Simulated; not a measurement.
**Geometry relaxation, with input and output: C$_{2}$H$_{4}$NSn**

- system: C$_{2}$H$_{4}$NSn, multiplicity 2
- method: UKS PBE0-D4/def2-TZVP

The geometry: PBE-D4/def2-SVP start. Figures and captions count atoms from 1; the log counts them from 0 in places.

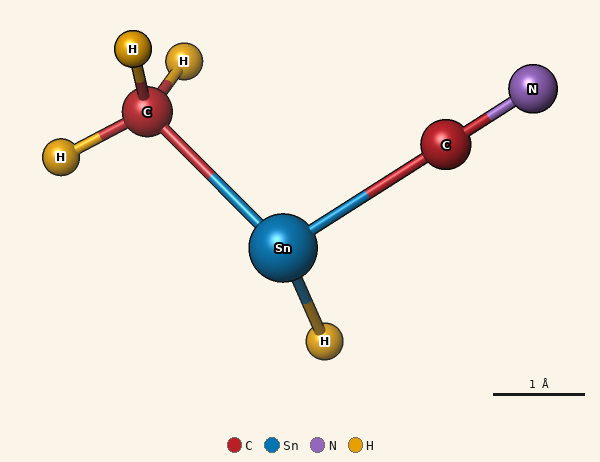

**Figure 1.** The input geometry (ball-and-stick view, seen at a tilt). Sticks mark near contacts. Bond lengths as drawn: C–H 1.11 Å, C–N 1.18 Å, C–Sn 2.16 to 2.19 Å and H–Sn 1.75 Å.

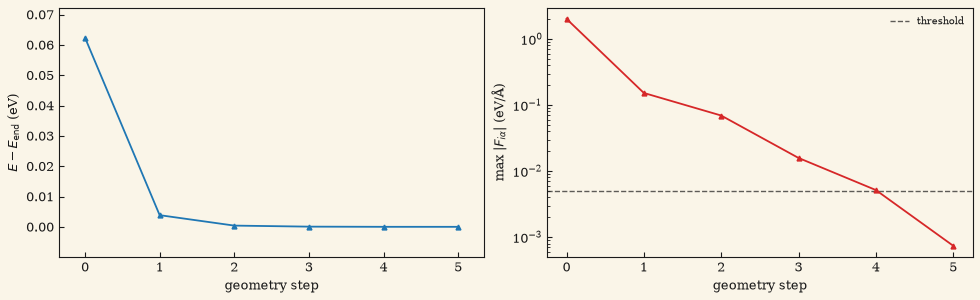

**Figure 2.** Progress of the relaxation, step by step (the first geometry is step 0 here and step 1 in the log).

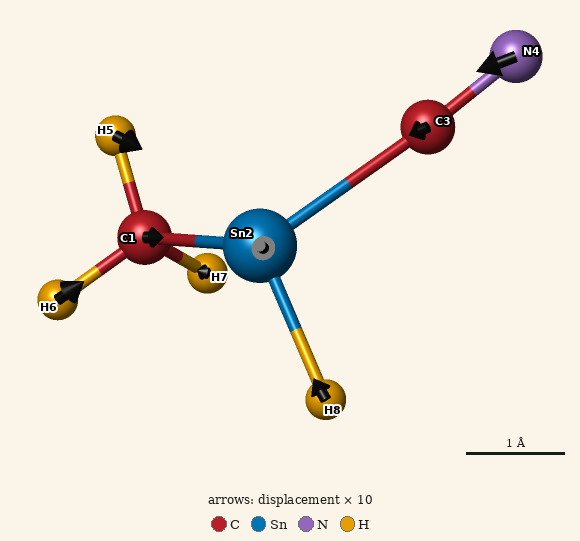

**Figure 3.** The starting structure with the displacements as black arrows, magnified 10 times (ball-and-stick view, seen at a tilt). The two geometries are laid on each other by the best rigid fit. The energy falls by 0.062 eV in 5 geometry steps. Largest force component: 2 eV/Å at the start, 0.00074 eV/Å at the end. The atom that moves furthest after the best rigid fit is N4 (0.044 Å). By element the largest moves are N 0.044 Å, H 0.036 Å, Sn 0.033 Å, C 0.023 Å. Among the contacts that change: C1–Sn2 2.186 → 2.146 Å, Sn2–H8 1.748 → 1.718 Å, Sn2–C3 2.156 → 2.128 Å, C3–N4 1.177 → 1.154 Å. (Atoms are counted from 1 in the order of the input.)

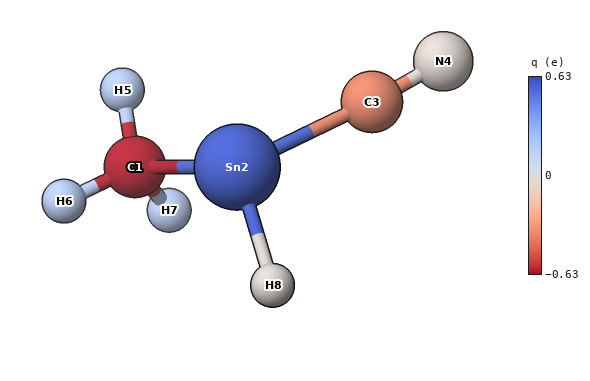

**Figure 4.** Mulliken charges, as the colour of each atom (ball-and-stick view, seen at a tilt; atoms are numbered from 1 in the order of the input). By element: C −0.60 to −0.36, Sn +0.55, N −0.04 and H −0.02 to +0.17 e.

These pictures come from the run below.

The input:
```yaml
crystal:
  periodic: [false, false, false]
  atoms:
    - {symbol: C, position_ang: [-0.735082, 1.064137, -0.411874]}
    - {symbol: Sn, position_ang: [0.059673, -0.297859, 1.101890]}
    - {symbol: C, position_ang: [1.717985, -1.278347, 0.133258]}
    - {symbol: N, position_ang: [2.673484, -1.761540, -0.354529]}
    - {symbol: H, position_ang: [0.043390, 1.797877, -0.689090]}
    - {symbol: H, position_ang: [-1.627736, 1.582298, -0.015927]}
    - {symbol: H, position_ang: [-1.005707, 0.446578, -1.290996]}
    - {symbol: H, position_ang: [-1.033907, -1.610244, 1.471468]}
basis:
  gaussian: {orbitals: def2-TZVP}
magnetization: {spin_polarized: true, initial_magnetization: 1}
hamiltonian: {xc: pbe0, dispersion: d4}
relax: {f_tol: 0.005, max_steps: 150}
```

Command:
```bash
dft run in.yaml --threads 4 --pin off --events-out ev --progress --plain --max-ram 10444MiB
```

What the program printed:
```
Functional definition: PBE0
  name "PBE0"
  cite "Adamo & Barone, J. Chem. Phys. 110, 6158 (1999) doi:10.1063/1.478522"
  cite "Perdew, Burke & Ernzerhof, Phys. Rev. Lett. 77, 3865 (1996) doi:10.1103/PhysRevLett.77.3865"
  parent pbe
  parameter a = 0.25
  parameter kappa = 0.804
  parameter beta = 0.06672455060314922
  exchange = (1 - a)*pbe_x(kappa = kappa, mu = beta*pi^2/3) + a*exact_x
  correlation = pbe_c(beta = beta)
1152 factors; their error is unknown
mean field evaluation 1: about -9445.5240 eV, gradient 4.7e1 eV
mean field evaluation 2: about -9408.3657 eV, gradient 8.7e1 eV
mean field evaluation 4: about -9455.8276 eV, gradient 6.5e0 eV
mean field evaluation 8: about -9456.0950 eV, gradient 9.2e-2 eV
mean field evaluation 16: about -9456.1736 eV, gradient 5.5e-4 eV
mean field -9456.17360086 eV, -347.5079702068 hartree, gradient 4.0e-5 eV, S^2 0.752558; 0 other end points of the search recorded, 0 dependent functions left out
the calculation of the forces begins
reference -9456.17363606 eV, -347.5079715005 hartree; 23, 22 occupied and 144, 145 virtual orbitals, 1152 factors
relax step   1: F+E_penalty+E_count = -9456.30560686 eV  Δ(F+E_penalty+E_count) = +0.000e0 eV  max|allowed force component| = 2.026e0 eV/Å  Δτ_max = 0.0000 Å  (38 SCF iters, accepted)
these checks for a lower state are left out or cut short: starts, cluster_reference, orbital_swaps, neighbouring_geometries, increment
1152 factors; their error is unknown
mean field -9456.23041707 eV, -347.5100581640 hartree, gradient 2.6e-5 eV, S^2 0.752299; 0 other end points of the search recorded, 0 dependent functions left out
the calculation of the forces begins
reference -9456.23045225 eV, -347.5100594569 hartree; 23, 22 occupied and 144, 145 virtual orbitals, 1152 factors
relax step   2: F+E_penalty+E_count = -9456.36411281 eV  Δ(F+E_penalty+E_count) = -5.851e-2 eV  max|allowed force component| = 1.527e-1 eV/Å  Δτ_max = 0.0546 Å  (39 SCF iters, accepted)
these checks for a lower state are left out or cut short: starts, cluster_reference, orbital_swaps, neighbouring_geometries, increment
1152 factors; their error is unknown
mean field evaluation 32: about -9456.2344 eV, gradient 1.2e-4 eV
mean field -9456.23436921 eV, -347.5102034025 hartree, gradient 2.4e-5 eV, S^2 0.752283; 0 other end points of the search recorded, 0 dependent functions left out
the calculation of the forces begins
reference -9456.23440445 eV, -347.5102046976 hartree; 23, 22 occupied and 144, 145 virtual orbitals, 1152 factors
relax step   3: F+E_penalty+E_count = -9456.36755697 eV  Δ(F+E_penalty+E_count) = -3.444e-3 eV  max|allowed force component| = 6.950e-2 eV/Å  Δτ_max = 0.0220 Å  (41 SCF iters, accepted)
these checks for a lower state are left out or cut short: starts, cluster_reference, orbital_swaps, neighbouring_geometries, increment
1152 factors; their error is unknown
mean field -9456.23463258 eV, -347.5102130814 hartree, gradient 2.5e-5 eV, S^2 0.752300; 0 other end points of the search recorded, 0 dependent functions left out
the calculation of the forces begins
reference -9456.23466780 eV, -347.5102143755 hartree; 23, 22 occupied and 144, 145 virtual orbitals, 1152 factors
relax step   4: F+E_penalty+E_count = -9456.36789868 eV  Δ(F+E_penalty+E_count) = -3.417e-4 eV  max|allowed force component| = 1.583e-2 eV/Å  Δτ_max = 0.0107 Å  (39 SCF iters, accepted)
these checks for a lower state are left out or cut short: starts, cluster_reference, orbital_swaps, neighbouring_geometries, increment
1152 factors; their error is unknown
mean field -9456.23468750 eV, -347.5102150996 hartree, gradient 2.6e-5 eV, S^2 0.752294; 0 other end points of the search recorded, 0 dependent functions left out
the calculation of the forces begins
reference -9456.23472272 eV, -347.5102163939 hartree; 23, 22 occupied and 144, 145 virtual orbitals, 1152 factors
relax step   5: F+E_penalty+E_count = -9456.36795683 eV  Δ(F+E_penalty+E_count) = -5.815e-5 eV  max|allowed force component| = 5.165e-3 eV/Å  Δτ_max = 0.0035 Å  (32 SCF iters, accepted)
these checks for a lower state are left out or cut short: starts, cluster_reference, orbital_swaps, neighbouring_geometries, increment
1152 factors; their error is unknown
mean field -9456.23468323 eV, -347.5102149426 hartree, gradient 2.1e-5 eV, S^2 0.752296; 0 other end points of the search recorded, 0 dependent functions left out
the calculation of the forces begins
reference -9456.23471844 eV, -347.5102162367 hartree; 23, 22 occupied and 144, 145 virtual orbitals, 1152 factors
relax step   6: F+E_penalty+E_count = -9456.36796235 eV  Δ(F+E_penalty+E_count) = -5.515e-6 eV  max|allowed force component| = 7.397e-4 eV/Å  Δτ_max = 0.0012 Å  (30 SCF iters, accepted)
1152 factors; their error is unknown
mean field evaluation 64: about -9456.1567 eV, gradient 9.0e-2 eV
mean field -9456.23468323 eV, -347.5102149426 hartree, gradient 2.1e-5 eV, S^2 0.752296; 1 other end points of the search recorded, 0 dependent functions left out
the calculation of the forces begins
reference -9456.23471844 eV, -347.5102162367 hartree; 23, 22 occupied and 144, 145 virtual orbitals, 1152 factors
Total energy: -9456.36799756 eV, -347.5151141539 hartree
Atom 0 at    -0.724996     1.044685    -0.407000 Å, force     0.000407     0.000271    -0.000431 eV/Å
Atom 1 at     0.050529    -0.304050     1.071328 Å, force    -0.000225    -0.000211     0.000309 eV/Å
Atom 2 at     1.700629    -1.262940     0.130695 Å, force    -0.000628     0.000449    -0.000064 eV/Å
Atom 3 at     2.643478    -1.731165    -0.343004 Å, force     0.000700    -0.000356    -0.000260 eV/Å
Atom 4 at     0.044790     1.764526    -0.679099 Å, force     0.000470     0.000381    -0.000364 eV/Å
Atom 5 at    -1.596696     1.563986    -0.012202 Å, force    -0.000740     0.000307     0.000146 eV/Å
Atom 6 at    -1.005552     0.456591    -1.282204 Å, force     0.000134    -0.000551     0.000657 eV/Å
Atom 7 at    -1.020082    -1.588732     1.465685 Å, force    -0.000118    -0.000290     0.000006 eV/Å
Dipole moment:    -0.785524     0.556490     0.271449 e Å
```

Trajectory as extended XYZ (Å, eV, eV/Å), 6 frames, from step=1 to step=6:
```
8
Properties=species:S:1:pos:R:3:forces:R:3 step=1 energy=-9456.30561
C    -0.7351    1.0641   -0.4119   -0.0062   0.0315  -0.0620
Sn    0.0597   -0.2979    1.1019   -0.1412  -0.1273  -0.4017
C     1.7180   -1.2783    0.1333    1.7723  -0.8672  -0.8857
N     2.6735   -1.7615   -0.3545   -2.0262   1.0254   1.0342
H     0.0434    1.7979   -0.6891   -0.3945  -0.3698   0.1385
H    -1.6277    1.5823   -0.0159    0.4510  -0.2651  -0.1969
H    -1.0057    0.4466   -1.2910    0.1288   0.3193   0.4313
H    -1.0339   -1.6102    1.4715    0.2159   0.2531  -0.0577
8
Properties=species:S:1:pos:R:3:forces:R:3 step=2 energy=-9456.36411
C    -0.7205    1.0407   -0.4057   -0.0764   0.1124  -0.0914
Sn    0.0468   -0.2976    1.0751    0.1527   0.0695  -0.0026
C     1.6891   -1.2582    0.1272    0.0083   0.0069   0.0300
N     2.6307   -1.7288   -0.3456    0.0376  -0.0214  -0.0288
H     0.0504    1.7676   -0.6726   -0.1250  -0.0860   0.0188
H    -1.6010    1.5518   -0.0078    0.1112  -0.0388  -0.1020
H    -0.9924    0.4437   -1.2832    0.0289   0.1067   0.1118
H    -1.0110   -1.5762    1.4567   -0.1374  -0.1493   0.0641
8
Properties=species:S:1:pos:R:3:forces:R:3 step=3 energy=-9456.36756
C    -0.7265    1.0465   -0.4048   -0.0020  -0.0119  -0.0330
Sn    0.0511   -0.3080    1.0674   -0.0018   0.0281   0.0341
C     1.7031   -1.2655    0.1281   -0.0695   0.0251   0.0182
N     2.6465   -1.7333   -0.3435    0.0508  -0.0232  -0.0231
H     0.0429    1.7673   -0.6756    0.0068  -0.0025   0.0014
H    -1.6017    1.5669   -0.0185    0.0127  -0.0224   0.0238
H    -1.0017    0.4569   -1.2809   -0.0027   0.0098  -0.0071
H    -1.0215   -1.5879    1.4721    0.0056  -0.0029  -0.0144
8
Properties=species:S:1:pos:R:3:forces:R:3 step=4 energy=-9456.36790
C    -0.7245    1.0439   -0.4078   -0.0073   0.0049   0.0010
Sn    0.0513   -0.3039    1.0719   -0.0090  -0.0065  -0.0158
C     1.7004   -1.2632    0.1300    0.0134  -0.0084   0.0001
N     2.6437   -1.7322   -0.3424   -0.0108   0.0057   0.0031
H     0.0437    1.7659   -0.6786    0.0034   0.0013   0.0038
H    -1.5967    1.5610   -0.0111   -0.0020   0.0053  -0.0028
H    -1.0054    0.4596   -1.2856    0.0050  -0.0098   0.0121
H    -1.0204   -1.5883    1.4677    0.0074   0.0075  -0.0015
8
Properties=species:S:1:pos:R:3:forces:R:3 step=5 energy=-9456.36796
C    -0.7250    1.0446   -0.4073    0.0007   0.0038   0.0017
Sn    0.0506   -0.3043    1.0707    0.0002   0.0011   0.0052
C     1.7010   -1.2635    0.1311   -0.0012  -0.0003  -0.0034
N     2.6435   -1.7314   -0.3434    0.0009  -0.0004   0.0011
H     0.0444    1.7654   -0.6785   -0.0003  -0.0021  -0.0007
H    -1.5970    1.5632   -0.0121   -0.0006  -0.0007  -0.0009
H    -1.0051    0.4572   -1.2830   -0.0002  -0.0011  -0.0014
H    -1.0203   -1.5883    1.4668    0.0005  -0.0004  -0.0017
8
Properties=species:S:1:pos:R:3:forces:R:3 step=6 energy=-9456.36796
C    -0.7250    1.0447   -0.4070    0.0004   0.0003  -0.0004
Sn    0.0505   -0.3040    1.0713   -0.0002  -0.0002   0.0003
C     1.7006   -1.2629    0.1307   -0.0006   0.0004  -0.0001
N     2.6435   -1.7312   -0.3430    0.0007  -0.0004  -0.0003
H     0.0448    1.7645   -0.6791    0.0005   0.0004  -0.0004
H    -1.5967    1.5640   -0.0122   -0.0007   0.0003   0.0001
H    -1.0056    0.4566   -1.2822    0.0001  -0.0006   0.0007
H    -1.0201   -1.5887    1.4657   -0.0001  -0.0003   0.0000
```

Key numbers:

```tsv
quantity	value
outcome	converged
total energy	−9456.3680 eV
mean-field energy	−9456.2347 eV
dispersion energy	−0.1333 eV
⟨S²⟩	0.752
SCF solution under orbital rotations	stable
largest force (length of the vector) at the end	0.001 eV/Å
dipole moment	4.80 D
hardware	4 threads of Intel Xeon @ 2.80GHz, 23 GiB of memory available, shared host
wall time	18 s (CPU time 62 s)
peak memory	0.48 GiB
```
